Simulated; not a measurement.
# SiC (F-43m): Bi_Si, q = 0, part 2 of 2

How does the lattice of SiC (F-43m) respond to Bi_Si at charge 0, and which states lie at the filling edge? The model is a cell of 54 host atoms with 1 Si taken out and 1 Bi put in.

Plane-wave PAW DFT, r2SCAN; relaxation and single points of a defect supercell.

So far: Set-up; Relaxing the atoms, r2SCAN.

## 2. Relaxing the atoms, r2SCAN (continued)

Level of this step: plane-wave PAW DFT, r2SCAN; relaxation of all atoms of a defect supercell; PAW set soft_1.

The steps of the relaxation:

```
step  energy less that of the first step (eV)  largest force component (eV/Å)
   1                                   0.0000                          6.2783
   2                                  -4.8703                          1.5354
   3                                  -5.5653                          0.0866
   4                                  -5.5601                          0.1835
   5                                  -5.5668                          0.0082
```

Relaxation step 4 was tried and not accepted.

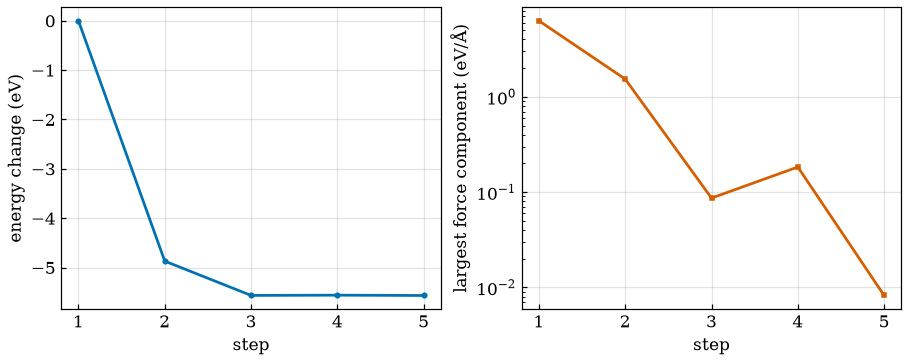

Energy and largest force along the relaxation.

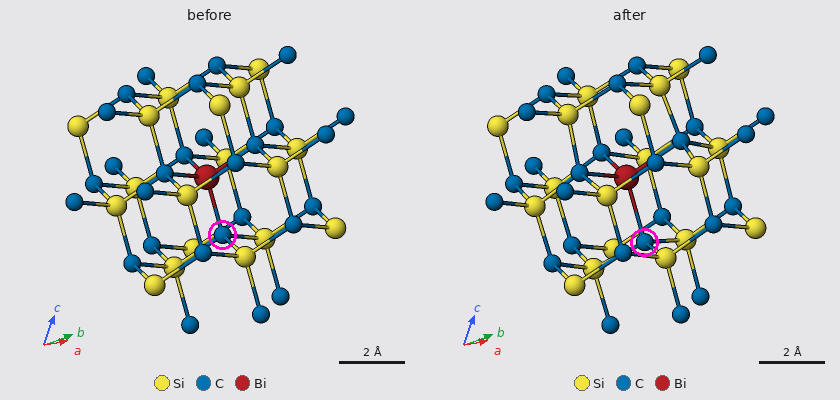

Before and after: the atoms that start within 5 Å of the centre. C34, which moves most, is ringed if it is among them.

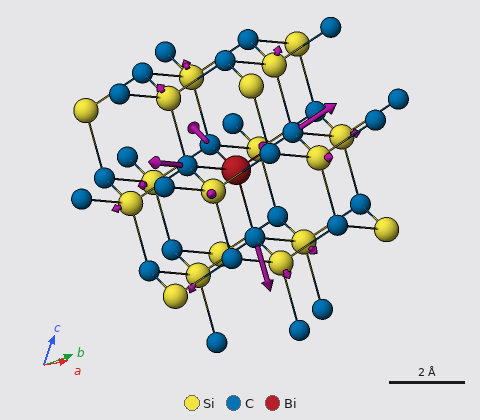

Displacements in the relaxation from the typed sites near the centre, exaggerated, the mean shift taken out; the longest in the cell stands for 0.24 Å.

The atoms that moved most (Å, from the sites as typed, ahead of the random displacement, the mean shift of all atoms taken out):

```
atom      dx      dy      dz  length
 C34  -0.136  -0.136   0.140   0.238
 C18   0.140  -0.136  -0.136   0.238
 C30  -0.136   0.140  -0.136   0.238
 C36   0.132   0.132   0.132   0.229
Si13   0.039   0.004  -0.038   0.055
 Si5   0.039  -0.038   0.004   0.055
Si21   0.004  -0.038   0.039   0.055
Si25   0.004   0.039  -0.038   0.055
```

The largest force component ends at 0.0082 eV/Å, within the tolerance of 0.02 eV/Å. The energy fell by 5.57 eV, counted from the randomly displaced start.

Neighbours of Bi35 at the end:

```
atom  distance (Å)
 C34         2.121
 C30         2.121
 C18         2.121
 C36         2.125
Si33         3.125
Si29         3.125
Si17         3.125
Si51         3.135
Si47         3.135
Si21         3.135
Si25         3.135
 Si5         3.135
Si13         3.135
Si53         3.141
Si23         3.141
Si31         3.141
```

## 3. Single point on the relaxed structure

This run also reports how far each state near the gap is spread, and the spin density at the nuclei.

q0_M1.point/input.yaml reads:

```yaml
crystal:
  checkpoint: "../q0_M1.relax.run"
  host: checkpoint
basis:
  ecutwfc: 500
  xc_grid: 2
hamiltonian:
  xc: r2scan
  pseudopotentials: { kind: paw, paw: { folder: soft_1 } }
kpoints:
  mp_grid: { grid: [2, 2, 2], shift: [0.5, 0.5, 0.5] }
magnetization:
  spin_polarized: true
  initial_magnetization: 1
  spin_locking: { lock_magnetization: hard }
scf:
  occupations: { method: fixed }
  max_iter: 100
output:
  forces: true
  eigenvalues: true
  charged_corrections:
    epsilon: 7.06
    static_epsilon: 10.43
    defect_position: [0.333333, 0.666667, 0.666667]
  eigenstates: { localisation: true }
  populations: true
  efg: {}
checkpoint:
  read: "../q0_M1.relax.run"
  write: "../q0_M1.point.run"
  compress: false
  write_wavefunctions: false
  write_every: 100000
```

Started as:

```
> dft run input.yaml --threads 4 --pin off --max-ram 7536MiB --backend cpu --events-out ev --progress --plain --runs-dir out
```

Numbers of over 12 decimals in the logs are rounded to 6 here.

What it wrote:

```text
[...]
crystal.checkpoint: the structure is that of <dir>, a `relax` run, at its step 5: its result, under r2scan at a charge of 0 e; 54 atoms read, 0 with a starting moment; crystal.structure_sha256 for this input is
Bi: output.efg is read without spin–orbit coupling, which moves field gradients at and beside such atoms by some per cent and up to a factor of two; PAW files take it under magnetization.noncollinear and magnetization.spin_orbit
[...]
Crystal: 54 atoms, lattice volume = 558.142 Å³
Basis set: ecut = 500 eV, 14163 PW (Γ), exchange–correlation on 144×144×144 points (8 copies of the dense FFT grid, shifted against one another)
Bands: 168, of which v1, the nominal top of the filled ones, is band 114 counted from 1 (113 counted from 0)
Symmetry: 1 space group operations
[...]
k-points: 4 of 8 (time reversal used)
[...]
Stability of the state it starts from, as read at its close in the collinear treatment: not read, because the mixer in use, unlike msr1, does not test its closes by its own steps (another_mixer); its run was given moments
Starting moments: Σ|m| = 1 μB on 54 of 54 sites; this step starts from the density that it was given
[...]
SCF iter   1: F=—  HF=-35833.431384 eV  |F-HF|=—  |Δ(HF+E_count)|=         —  Δρ=4.49e-7 (↑4.49e-7 ↓4.43e-7)  dr2=2.80e-9  dr2_τ=1.59e-11  dr2_m=8.24e-12  M=1.000 μB ∫|m|=1.038 μB  β_m=1.20  ethr=3.91e-12  ⟨swp⟩=3.2  Hψ=3176  notcnv=0
[...]
SCF iter   2: F=-35833.431384 eV  HF=-35833.431384 eV  |F-HF|=9.75e-10  |Δ(HF+E_count)|=  8.15e-10  Δρ=3.38e-7 (↑3.38e-7 ↓3.37e-7)  dr2=1.69e-9  dr2_τ=8.48e-12  dr2_m=8.77e-14  M=1.000 μB ∫|m|=1.038 μB  ethr=1.24e-12  ⟨swp⟩=2.0  Hψ=1546  notcnv=0
SCF 1 converged in 2 iterations: F = -35833.431384 eV  dr2 = 1.69e-9
[...]
this state was not tested for a lower state beside it, because the mixer in use, unlike msr1, does not test its closes by its own steps (another_mixer; see scf.mixing.algorithm and scf.lower_state_search)
SCF converged after 2 iterations
Magnetization: 1.0000 μB (114.0000 up, 113.0000 down)
Absolute magnetization: 1.0424 μB (∫|ρ↑−ρ↓|, with the PAW one-centre terms)
[...]
Per-site moments (μB) at R_I (Å): [(0.00432332, 0.777561), (0.00179332, 0.776865), (0.0041382, 0.776885), [... 51 left out ...]
Free energy (F): -35833.431384 eV
[...]
Internal energy: -35833.431384 eV  (E = F + TS)
E sigma→0 (E₀):  -35833.431384 eV
Fermi energy:    12.272828 (↑ 12.466116, ↓ 9.745248) eV
[...]
--- Forces (eV/Å), atoms counted from 1 ---
  atom   1  Si    -0.00161372     0.00017776    -0.00012460
  atom   2  C      0.00153895     0.00030243    -0.00081673
  [... 15 atoms left out ...]
  atom  18  C      0.00387591    -0.00242474    -0.00240905
  [... 4 atoms left out ...]
  atom  23  Si    -0.00257809    -0.00076965    -0.00416271
  [... 1 atom left out ...]
  atom  25  Si     0.00383853    -0.00055721     0.00063336
  [... 4 atoms left out ...]
  atom  30  C      0.00131895     0.00127627    -0.00195656
  atom  31  Si    -0.00304361    -0.00615182     0.00084978
  [... 2 atoms left out ...]
  atom  34  C      0.00190903    -0.00008124     0.00169696
  atom  35  Bi     0.00822199     0.00024789    -0.00219566
  atom  36  C      0.00076676    -0.00149180    -0.00077295
  [... 10 atoms left out ...]
  atom  47  Si    -0.00315042     0.00489594     0.00117648
  [... 5 atoms left out ...]
  atom  53  Si     0.00448624     0.00056040     0.00006204
  [... 1 atom left out ...]
  max |Σ_I F_I| component: 2.64e-3 eV/Å
--- PAW observables at the nuclei: V_zz in 10²¹ V/m², potentials from the cell's mean, atoms counted from 1 ---
  [... 34 lines on atoms farther from the defect left out ...]
  atom  18  C  V_zz =    +2.655515   η = 0.0254   by run symmetry: allowed
            electrostatic potential = -418.955437 V   contact ρ = 866.625833 e/Å³   contact ρ_s (e/Å³): all electrons +0.237719, valence +0.230813
  [... 8 lines on atoms farther from the defect left out ...]
  atom  23  Si V_zz =    -1.031103   η = 0.3146   by run symmetry: allowed
[...]
atom  25  Si V_zz =    -1.123175   η = 0.2165   by run symmetry: allowed
[...]
atom  30  C  V_zz =    +2.654182   η = 0.0256   by run symmetry: allowed
[...]
atom  31  Si V_zz =    -1.031250   η = 0.3200   by run symmetry: allowed
[...]
atom  34  C  V_zz =    +2.654852   η = 0.0255   by run symmetry: allowed
[...]
atom  35  Bi V_zz =    +0.950698   η = 0.0282   by run symmetry: allowed
[...]
atom  36  C  V_zz =    +2.707922   η = 0.0004   by run symmetry: allowed
[...]
atom  47  Si V_zz =    -1.118613   η = 0.2151   by run symmetry: allowed
[...]
atom  53  Si V_zz =    -1.026943   η = 0.3195   by run symmetry: allowed
[...]
--- Band table (eV; the first three rows and the last of 8) ---
[...]
[... further k-points left out ...]
--- Löwdin populations: 54 sites ---
  site symbol       q [e]    m [muB]
     0     Si      2.9555     0.0232
     1      C      4.9742     0.0069
  [... 15 atoms left out ...]
    17      C      4.9537     0.0208
  [... 4 atoms left out ...]
    22     Si      2.9522     0.0240
  [... 1 atom left out ...]
    24     Si      2.9514     0.0239
  [... 4 atoms left out ...]
    29      C      4.9539     0.0208
    30     Si      2.9521     0.0240
  [... 2 atoms left out ...]
    33      C      4.9539     0.0208
    34     Bi     13.6025     0.0271
    35      C      4.9538     0.0156
  [... 10 atoms left out ...]
    46     Si      2.9515     0.0239
  [... 5 atoms left out ...]
    52     Si      2.9522     0.0241
  [... 1 atom left out ...]
  spilling = 0.010262 (of n_electrons = 227.000000)
```

It took 85 s on 4 threads of Arm Neoverse N1, shared host; peak memory 2.8 GiB.

From eigenstates.tsv, first k-point; energies on the run's zero. The participation number counts the atoms that a state is spread over, of 54; bands count from 0.

```
spin  band  energy (eV)  occupation  participation  largest share on  share
down   107        9.030        1.00           33.0               C28   0.07
down   108        9.089        1.00           42.3               C38   0.04
down   109        9.246        1.00           33.7               C30   0.07
down   110        9.246        1.00           33.7               C34   0.07
down   111        9.745        1.00           39.4               C42   0.05
down   112        9.745        1.00           39.4               C20   0.05
down   113       12.607        0.00           47.4              Bi35   0.05
down   114       12.743        0.00           50.2               Si9   0.03
down   115       12.743        0.00           50.2               Si9   0.03
down   116       13.049        0.00           20.7              Bi35   0.13
down   117       13.485        0.00           50.6              Si53   0.03
  up   108        9.070        1.00           42.3               C38   0.04
  up   109        9.236        1.00           33.6               C30   0.07
  up   110        9.236        1.00           33.6               C34   0.07
  up   111        9.735        1.00           39.5               C42   0.05
  up   112        9.735        1.00           39.5               C20   0.05
  up   113       12.466        1.00           47.5              Bi35   0.05
  up   114       12.652        0.00           50.2              Si27   0.03
  up   115       12.652        0.00           50.2               Si9   0.03
  up   116       12.958        0.00           22.2              Bi35   0.12
  up   117       13.404        0.00           50.5              Si53   0.03
  up   118       13.404        0.00           50.5              Si31   0.03
```

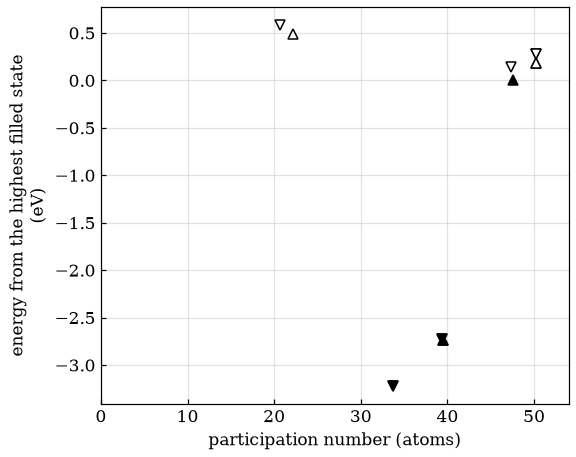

States next to the filling edge at the first k-point: energy against spread. Filled marks are occupied, open marks empty; triangles up and down are the spins.

Valence electrons by atom (Löwdin), nearest atoms first, with the excess over far atoms of the same element, which can also hold differences between inequivalent host sites (the log counts sites from 0):

```
atom  distance from the centre (Å)  electrons  excess
Bi35                          0.01     13.602       -
 C36                          2.11      4.954  -0.026
 C30                          2.12      4.954  -0.026
 C34                          2.13      4.954  -0.026
 C18                          2.13      4.954  -0.026
Si53                          3.13      2.952   0.000
Si31                          3.13      2.952   0.000
Si47                          3.13      2.951  -0.001
```

The atoms' spheres hold 0.18 of the 1 μB, none over 0.01 μB.

Contact couplings A = (2/3) μ0 ge μB gN μN ρs / (2S h), for each element's most abundant magnetic isotope:

```
atom  isotope  distance from the centre (Å)  contact spin density (e/Å³)  A (MHz)
Bi35    209Bi                          0.01                         4.13    447.6
 C18      13C                          2.13                        0.238     39.6
 C34      13C                          2.13                        0.238     39.6
 C30      13C                          2.12                        0.237     39.5
 C36      13C                          2.11                        0.211     35.1
 C38      13C                          5.66                        0.174     29.1
 C10      13C                          5.66                        0.163     27.2
 C44      13C                          5.66                        0.129     21.5
 C40      13C                          5.66                        0.129     21.5
  C2      13C                          5.66                        0.129     21.5
```

From the caveats of place-levels on the r2SCAN run of this state at a 2×2×2 shifted mesh, each cut to its opening words:

- charge 0 (1 μB): a band-filling correction moves a carrier to the host's band edge, which changes its energy by -0.278 eV
- charge 0 (1 μB): its alignment with the host at atomic sites is doubtful: the mean over the far sites moves by +0.0874 eV from their farther parts to their nearer, more than [...]
- charge 0 (1 μB): flagged: stability check not made

## 4. What came out

* charge: 0
* total moment: 1.00 μB, locked in the input
* energy gained in the first finished relaxation of this state as set up: 5.57 eV, from the randomly displaced start
* largest displacement from the ideal sites: 0.24 Å
* neighbours of Bi35: C 2.12, C 2.12, C 2.12, C 2.13, Si 3.12, Si 3.12, Si 3.13, Si 3.13, Si 3.13, Si 3.13, Si 3.14, Si 3.14, Si 3.14, Si 3.14 Å
* move of Bi35 off its site: 0.01 Å
* states at the filling edge: highest filled above lowest empty

What this shows: At charge 0 the cell relaxes by 5.57 eV from its start (a figure that depends in part on that start) in its first finished relaxation; after the last one (r2SCAN) atoms stand up to 0.24 Å from the ideal sites. place-levels (r2SCAN) holds charge 0 at 1 μB, and puts (+1/0) at 1.76 eV (with band filling) (no change of the lowest state) and (0/−1) at 1.75 eV (with band filling) (no change of the lowest state) above the valence top, with a gap of 1.71 eV. The energy fell by 5.567 eV from the randomly displaced start; against the sites as typed, C34 ends farthest off, by 0.24 Å, once the mean shift is taken out. Under r2SCAN at a 2×2×2 shifted mesh, the highest filled level lies above the lowest empty one, over k-points or spin channels, which fixed occupations don't describe. Under r2SCAN at a 2×2×2 shifted mesh, the place-levels run that reads this state adds a band-filling term of -0.28 eV, which it does where it finds carriers beyond a band edge of the host. Under r2SCAN the spin or a carrier reads as spread out; as far as it is, those hyperfine couplings shrink as the cell grows and aren't those of a centre alone. Limits: r2SCAN makes the gap too small and tends to spread out bound carriers; spin–orbit coupling, which can matter with heavy atoms, is left out.

[Logs are printed without paths, hosts, clocks, repeated set-up lines and the standing remarks that a program may print on its own settings, such as how far it seeks lower states.]

[Hosts, paths, dates, database ids (printed as entryN), source tags and the programs' standing remarks are cut or masked in the printed files.]

[A defect's name tells the site on which it was built; relaxed atoms can leave that site.]

[For some hosts the program warned that the k-mesh of the response run may be too coarse for force constants and the static dielectric constant; such warnings are not shown here.]
